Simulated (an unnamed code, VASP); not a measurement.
**ZnBr2 in two plane-wave programs**

Aim: how closely do two programs agree when they are given the same cell, functional and k mesh? The cell comes out of the VASP series on this material, whose earlier steps may have relaxed, scaled or displaced it; both programs get it as it stands.

Program: the unnamed code. Level of theory: plane waves, with VASP 6.6.1 beside it; zone-centre phonons at PBEsol and band structure at HSE06. Results are calculated unless marked as measured.

### Step 1. The starting structure

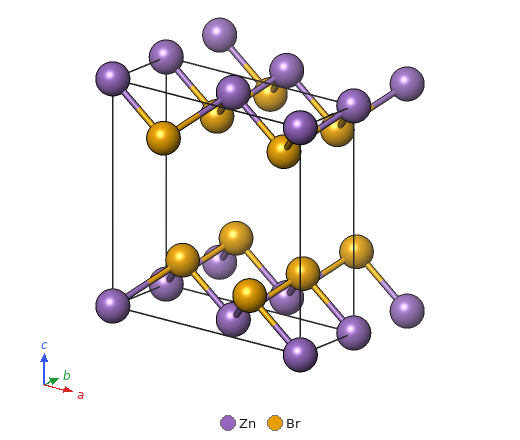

The starting structure, seen slightly off an axis (zinc purple, bromine orange). 1×2×1 cells are drawn. This picture shows the conventional cell, with its axes. Some periodic images of atoms are drawn too.

Coordinates:

```cif
data_structure
_symmetry_space_group_name_H-M 'P 1'
_symmetry_Int_Tables_number 1
_cell_length_a 3.8171
_cell_length_b 3.8171
_cell_length_c 7.0656
_cell_angle_alpha 98.360
_cell_angle_beta 98.360
_cell_angle_gamma 68.218
_cell_volume 94.11
loop_
_atom_site_label
_atom_site_type_symbol
_atom_site_fract_x
_atom_site_fract_y
_atom_site_fract_z
_atom_site_occupancy
Zn1 Zn 0.00000 0.00000 0.00000 1
Br2 Br 0.27034 0.27034 0.79697 1
Br3 Br 0.72966 0.72966 0.20303 1
```

### Step 2. The unnamed code: zone-centre phonons, PBEsol

The unnamed code runs on its default PAW (the set named soft_2) files.

Second derivatives magnify differences that forces hide, and they need a tight electronic threshold.

File input.yaml:

```yaml
crystal:
  lattice:
    - [3.16047, -2.140532, 0.0]
    - [3.16047, 2.140532, 0.0]
    - [-1.24067, 0.0, 6.955843]
  atoms:
    - { symbol: Zn, position: [0.0, 0.0, 0.0] }
    - { symbol: Br, position: [0.2703384834, 0.2703384834, 0.7969717345] }
    - { symbol: Br, position: [0.7296615166, 0.7296615166, 0.2030282655] }
hamiltonian:
  xc: pbesol
  pseudopotentials: { kind: paw }
kpoints:
  mp_grid: { grid: [12, 12, 6] }
scf:
  occupations: { method: fixed }
phonons:
  method: dfpt
  qpoints: [[0, 0, 0]]
  dielectric: true
  rigid_motions: translations
```

Launch:

```sh
$ dft run input.yaml --threads 4 --pin off --max-ram 9216MiB --backend cpu --events-out ev --progress --plain --runs-dir out
```

Numbers of over 12 decimals in the logs are rounded to 6 here.

Output:

```text
Engine: dft, aarch64-unknown-linux-gnu
Pseudopotentials: kind: paw
Pseudopotential: Zn, paw, valence charge 12, recommended cutoff 420 eV (normal), Zn.paw
Pseudopotential: Br, paw, valence charge 7, recommended cutoff 420 eV (normal), Br.paw
Functional definition: PBEsol
  exchange = pbesol_x
  correlation = pbesol_c
Crystal: 3 atoms, lattice volume = 94.114 Å³
Basis set: ecut = 420 eV, 1853 PW (Γ), exchange–correlation on 54×54×96 points (8 copies of the dense FFT grid, shifted against one another)
Bands: 17, of which v1, the nominal top of the filled ones, is band 13 counted from 1 (12 counted from 0)
Symmetry: 4 space group operations
k-points: 436 of 864 (irreducible under 1 space group operation, time reversal used)
Non-local potential: Zn, projectors of the file, l = 0: 2, l = 1: 2, l = 2: 3, l = 3: 1
Non-local potential: Br, projectors of the file, l = 0: 2, l = 1: 2, l = 2: 2
PAW form: soft (Blöchl's): semilocal exchange-correlation on the pseudo side does not see the compensation charge
PAW frozen core: Zn, regenerated for the run's functional, and the local potential with it (the file was generated under x = pbe(κ = 0.804, μ = 0.219515), c = pbe(β = 0.066725))
PAW frozen core: Br, regenerated for the run's functional, and the local potential with it (the file was generated under x = pbe(κ = 0.804, μ = 0.219515), c = pbe(β = 0.066725))
PAW one-centre angular grid: Zn, 590 points (default); XC on 64 Gauss nodes
PAW one-centre angular grid: Br, 110 points (default); XC on 64 Gauss nodes
Initial density: superposition of atomic densities (neutral atoms: chi_scale 0, normalization atom), corrected by the library's trained network
Initial wavefunctions: pseudopotential atomic-orbital guess
Functional: x = pbesol(κ = 0.804, μ = 0.123457), c = pbesol(β = 0.046)
SCF iter   1: F=—  HF=-8756.128671 eV  |F-HF|=—  |Δ(HF+E_count)|=         —  Δρ=3.05e-3  dr2=8.68e-3  ethr=1.77e-3  ⟨swp⟩=5.0  Hψ=35227  notcnv=0  defer=858
preconditioner: auto → Resta (q_TF=auto, 2.202 Å⁻¹)  ε∞=3.9  [insulator: Δε(μ)=3.064 eV  Ē_g=11.368 eV  n_scr=20 (ndim 8)  ℏωp=19.5 eV  f_vac=0.198  ε∞_Penn≈3.9]
SCF iter   2: F=—  HF=-8756.126934 eV  |F-HF|=—  |Δ(HF+E_count)|=   1.74e-3  Δρ=1.12e-3  dr2=2.00e-3  ethr=3.34e-5  ⟨swp⟩=2.1  Hψ=17083  notcnv=0  defer=872
SCF iter   3: F=—  HF=-8756.126726 eV  |F-HF|=—  |Δ(HF+E_count)|=   2.08e-4  Δρ=9.52e-4  dr2=5.29e-4  ethr=7.71e-6  ⟨swp⟩=2.0  Hψ=13080  notcnv=0  defer=872
SCF iter   4: F=—  HF=-8756.126586 eV  |F-HF|=—  |Δ(HF+E_count)|=   1.41e-4  Δρ=2.09e-4  dr2=3.27e-5  ethr=2.04e-6  ⟨swp⟩=2.4  Hψ=13495  notcnv=0  defer=872
SCF iter   5: F=—  HF=-8756.126602 eV  |F-HF|=—  |Δ(HF+E_count)|=   1.65e-5  Δρ=6.22e-5  dr2=6.69e-6  ethr=1.26e-7  ⟨swp⟩=2.2  Hψ=12855  notcnv=0  defer=501
SCF iter   6: F=—  HF=-8756.126602 eV  |F-HF|=—  |Δ(HF+E_count)|=   2.77e-7  Δρ=1.84e-5  dr2=2.78e-7  ethr=2.57e-8  ⟨swp⟩=2.4  Hψ=12480  notcnv=0  defer=4
SCF iter   7: F=—  HF=-8756.126603 eV  |F-HF|=—  |Δ(HF+E_count)|=   8.32e-7  Δρ=2.69e-6  dr2=1.08e-8  ethr=1.07e-9  ⟨swp⟩=2.3  Hψ=12726  notcnv=0
SCF iter   8: F=—  HF=-8756.126603 eV  |F-HF|=—  |Δ(HF+E_count)|=   1.79e-8  Δρ=7.99e-7  dr2=1.08e-9  ethr=4.14e-11  ⟨swp⟩=2.1  Hψ=10752  notcnv=0
SCF iter   9: F=-8756.126603 eV  HF=-8756.126603 eV  |F-HF|=7.09e-11  |Δ(HF+E_count)|=   1.68e-9  Δρ=1.62e-7  dr2=3.16e-11  ethr=1.00e-12  ⟨swp⟩=8.1  Hψ=57796  notcnv=0
SCF 1 converged in 9 iterations: F = -8756.126603 eV  dr2 = 3.16e-11
  greatest PAW one-centre occupation: 0.989 electrons in one spin orbital (limit 2), on the Zn atom at site 0 (counted from 0), in its partial waves of l = 2
NSCF: frozen V_eff on 3 k-points
DFPT response loops at Γ: preconditioner auto → none (the input reference at scf.mixing.eps_inf says where Resta's filter doesn't serve); β = 0.50; Broyden in place of MSR1
SCF converged after 9 iterations
Free energy (F): -8756.126603 eV
Harris-Foulkes:  -8756.126603 eV  (|F-HF|=7.09e-11)
Internal energy: -8756.126603 eV  (E = F + TS)
E sigma→0 (E₀):  -8756.126603 eV
Fermi energy:    1.390917 eV
--- Per-component energies (eV) ---
  E_band       = -90.833485
  E_kinetic    = 395.859403
  E_local      = -3224.707729  (includes V_loc(G=0)·N_el)
  E_nonlocal   = 760.245104
  E_hartree    = 1330.530290
  E_xc         = -656.295072
  E_vxc        = -257.067329  (∫ρ·V_xc dr)
  E_paw        = -6200.613407  (= ΣΔE_a)
  E_vpaw       = -426.222970  (= ΣTr[D̂ρ^β])
  E_aug_tail   = -0.000365  (compensation charges beyond the density's cutoff)
  E_ewald      = -1162.126722
  E_core_change = 0.981896  (= ΣΔE_core)
  E_smearing   = -0.000000  (= −TS)
  E_closure    = 0.000000  (closes the sum)
  Σ components = -8756.126603   (vs F -8756.126603, Δ=0.00e0)
--- Band table (eV; the first three rows and the last of 436) ---
  k-point 0: bands = [... 9 lower, 0.8853, 1.0713, 1.2270, 1.2931, 4.4838, 6.3653, 7.8133, 9.6286]
  k-point 1: bands = [... 9 lower, 0.8914, 1.0638, 1.1874, 1.2611, 4.6351, 6.3743, 7.8203, 9.4576]
  k-point 2: bands = [... 9 lower, 0.9055, 1.0471, 1.0838, 1.2540, 4.9369, 6.3882, 7.8345, 9.1662]
  k-point 435: bands = [... 9 lower, -0.7450, -0.0132, 0.7434, 0.9264, 4.8747, 7.3168, 9.3728, 9.5163]
--- Phonons (Γ-DFPT): 6 representative perturbations + reference, on 436 of 864 k-points (Σ response iterations 20) ---
  k mesh reduced under 1 symmetry operation, with k and −k counted as one. Each operation leaves every solved perturbation unchanged. A smaller set is not considered because the run solves the response to a homogeneous field
  ASR residual: 5.470e-5 → 0.000e0 eV/Å²; symmetrization residual: 2.411e-5 eV/Å²
  ASR residual per site (eV/Å²): 4.31e-5 5.47e-5 5.47e-5
  Γ frequencies (cm⁻¹): -75.87 0.00 0.00 0.00 70.96 71.48 93.65 153.80 248.22
  ε∞ (high-frequency dielectric tensor):
        4.082115     0.000000    -0.061345
        0.000000     3.937707     0.000000
       -0.061344     0.000000     2.691988
  softest optical mode at Γ: -75.87 cm⁻¹; the repairs (sum rule, projections) moved no ω² at Γ by more than (1.07 cm⁻¹)²
  Born effective charges Z* (e; rows j = field, columns β = displacement):
    site 0:
         2.68156    0.00000    0.02678
         0.00000    2.83593    0.00000
        -0.07443    0.00000    1.05467
    site 1:
        -1.34078    0.00000   -0.01339
         0.00000   -1.41796    0.00000
         0.03721    0.00000   -0.52733
    site 2:
        -1.34078    0.00000   -0.01339
         0.00000   -1.41796    0.00000
         0.03721    0.00000   -0.52733
  Z* charge neutrality: 2.424e-5 e pre-enforcement
  k-mesh period / interband length: 45.8 Å / 1.99 Å = 23.00 at k = (0.0000, 0.0000, 0.0000), direct gap 3.191 eV — 14 or more, which is no proof of convergence
  optical modes at Γ without the LO–TO term, one row a degenerate level:
      ω (cm⁻¹)  modes    IR ((D/Å)²/amu)
        -75.87      1             3.9990
         70.96      1             0.0000
         71.48      1             0.0000
         93.65      1             2.2902
        153.80      1             0.0000
        248.22      1             1.8415
  optical modes at Γ + LO–TO along q̂ = [1.0000, 0.0000, 0.0000]:
      ω (cm⁻¹)  modes    IR ((D/Å)²/amu)
        -75.87      1             3.9990
         70.96      1             0.0000
         71.48      1             0.0000
        136.10      1             1.7244
        153.80      1             0.0000
        267.80      1             2.4073
  optical modes at Γ + LO–TO along q̂ = [0.0000, 1.0000, 0.0000]:
      ω (cm⁻¹)  modes    IR ((D/Å)²/amu)
[...]
153.80      1             0.0000
        248.22      1             1.8415
  optical modes at Γ + LO–TO along q̂ = [0.0000, 0.0000, 1.0000]:
      ω (cm⁻¹)  modes    IR ((D/Å)²/amu)
        -75.87      1             3.9990
         70.96      1             0.0000
         71.48      1             0.0000
        101.71      1             2.4127
        153.80      1             0.0000
        254.40      1             1.7190
--- Phonons (arbitrary-q DFPT): 1 explicit q-point ---
  q = [0, 0, 0] (of the zone-centre solve; hermiticity 5.42e-6, symmetrization 3.57e-6): -75.87 -0.00 -0.00 -0.00 70.96 71.48 93.65 153.80 248.22
  sum rule: each row above includes the acoustic sum rule's correction from the zone centre's row sums; it moved no ω² by more than (0.46 cm⁻¹)²
```

Wall time 3.7 min (4 threads of Arm Neoverse V1, shared host); peak memory 2.6 GiB; 14 min of CPU time.

In the SCF lines HF is the Harris–Foulkes energy and dr2 the Hartree energy of the density residual, in eV; the loop may stop once dr2 is under the threshold and the program's other checks hold. Hψ counts applications of the Hamiltonian.

(Part 1 of 3 ends here.)

[Lines on the potential files, build, host, timing and source positions are cut from VASP's logs without a mark.]

[Logs are printed without paths, hosts, clocks, repeated set-up lines and the standing remarks that a program may print on its own settings, such as how far it seeks lower states.]

[Hosts, paths, dates, database ids (printed as entryN), source tags and the programs' standing remarks are cut or masked in the printed files.]
